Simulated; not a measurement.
# Ti2O: the cost of one run

Method: DFT r2SCAN, scalar-relativistic, plane waves, PAW.

1 further run of the same task is left out (set aside as unsound or not needed).

## 1. The system as given

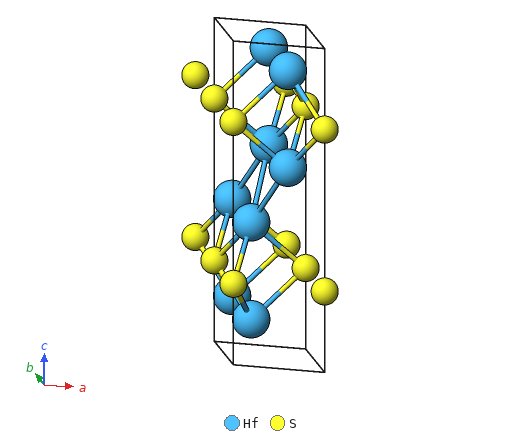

Start, viewed slightly off an axis; hafnium blue, sulfur yellow. 1×2×1 cells are drawn. Atoms on the faces are drawn again on the opposite ones.

Structure file:

```cif
data_structure
_symmetry_space_group_name_H-M 'P 1'
_symmetry_Int_Tables_number 1
_cell_length_a 3.3814
_cell_length_b 3.3814
_cell_length_c 11.7410
_cell_angle_alpha 90.000
_cell_angle_beta 90.000
_cell_angle_gamma 120.000
_cell_volume 116.26
loop_
_atom_site_label
_atom_site_type_symbol
_atom_site_fract_x
_atom_site_fract_y
_atom_site_fract_z
_atom_site_occupancy
Hf1 Hf 0.66667 0.33333 0.89973 1
Hf2 Hf 0.33333 0.66667 0.39973 1
Hf3 Hf 0.66667 0.33333 0.60027 1
Hf4 Hf 0.33333 0.66667 0.10027 1
S1 S 0.00000 0.00000 0.75000 1
S2 S 0.00000 0.00000 0.25000 1
```

It goes back to an entry of the Materials Project, which need not be the stable form.

This cell was relaxed beforehand with the same method: volume 19.38 Å³/atom, gap on the mesh none (metal).

## 2. Swap Hf → Ti, S → O

The start of Ti2O: fractional positions of relaxed Hf2S, cell scaled by 0.894, a guess from tabulated radii. Atoms that may carry a moment start with parallel spins.

## 3. Quick check of gap, pressure and forces (Ti2O)

input.yaml

```yaml
crystal:
  lattice:
    - [3.0244079044, 0.0, 0.0]
    - [-1.5122039522, 2.6192140766, 0.0]
    - [0.0, 0.0, 10.5013059937]
  atoms:
    - { symbol: Ti, position: [0.6666666667, 0.3333333333, 0.8997311427], spin: 1.0 }
    - { symbol: Ti, position: [0.3333333333, 0.6666666667, 0.3997311427], spin: 1.0 }
    - { symbol: Ti, position: [0.6666666667, 0.3333333333, 0.6002688573], spin: 1.0 }
    - { symbol: Ti, position: [0.3333333333, 0.6666666667, 0.1002688573], spin: 1.0 }
    - { symbol: O, position: [0.0, 0.0, 0.75] }
    - { symbol: O, position: [0.0, 0.0, 0.25] }
basis:
  ecutwfc: 500
kpoints:
  mp_grid: { grid: [6, 6, 2] }
hamiltonian:
  xc: r2scan
scf:
  occupations: { method: gaussian, width: 0.1 }
  lower_state_search: "off"
output:
  forces: true
  stress: true
  eigenvalues: true
  populations: true
magnetization:
  spin_polarized: true
```

Run with:

```
$ dft run input.yaml --threads 1 --pin off --max-ram 2560MiB --backend cpu --events-out ev --progress --plain --runs-dir out
```

Q: Estimate wall time and peak memory on 1 thread of Oxide Virtual Turin-like (Zen 5), shared host.

About 36 s, with a peak of 0.66 GiB.
